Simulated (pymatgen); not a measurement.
# X-ray and neutron powder patterns of FeCoP

FeCoP (space group Pnma, No. 62), a = 5.712 Å, b = 3.527 Å and c = 6.525 Å (computed by DFT). Both patterns were computed from this one structure by kinematic theory, for Cu Kα radiation (1.5418 Å) and neutrons of 1.594 Å (nuclear scattering alone). The axis Q = 4π sin θ/λ doesn’t depend on the wavelength, so lines of the same planes stand at the same place.

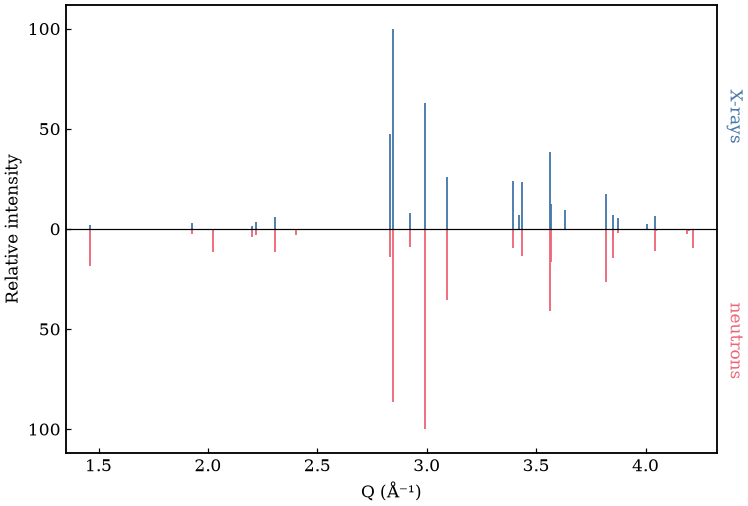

In the range that both cover, (112) (d = 2.209 Å) is the strongest line with X-rays and (211) (d = 2.101 Å) with neutrons. (211) goes from 63 % with X-rays to 100 % with neutrons. (210) goes from 47 % with X-rays to 14 % with neutrons. X-rays scatter from electrons, so Co with 27 of them outweighs P with 15, and the atoms' scattering falls off towards high Q. Neutrons scatter from nuclei, without such a fall-off, and with scattering lengths that have nothing to do with the number of electrons: 2.5 fm for Co, 9.4 fm for Fe and 5.1 fm for P. The X-ray pattern was computed with B factors of 0.2 to 0.3 Å², the neutron pattern with B factors of 0.8 to 1.4 Å². Both patterns are scaled to their strongest line in the range shown; lines under about 1 % are missing. The structure is taken as given: this run doesn't tell whether it is the form that the compound takes at room conditions.

Measured cost of the runs behind these results (pymatgen, FeCoP), all on 1 thread of Arm Neoverse V1, shared host:

| run | wall time |
| --- | --- |
| X-ray powder pattern | 1.5 s |
| neutron powder pattern | 1.4 s |
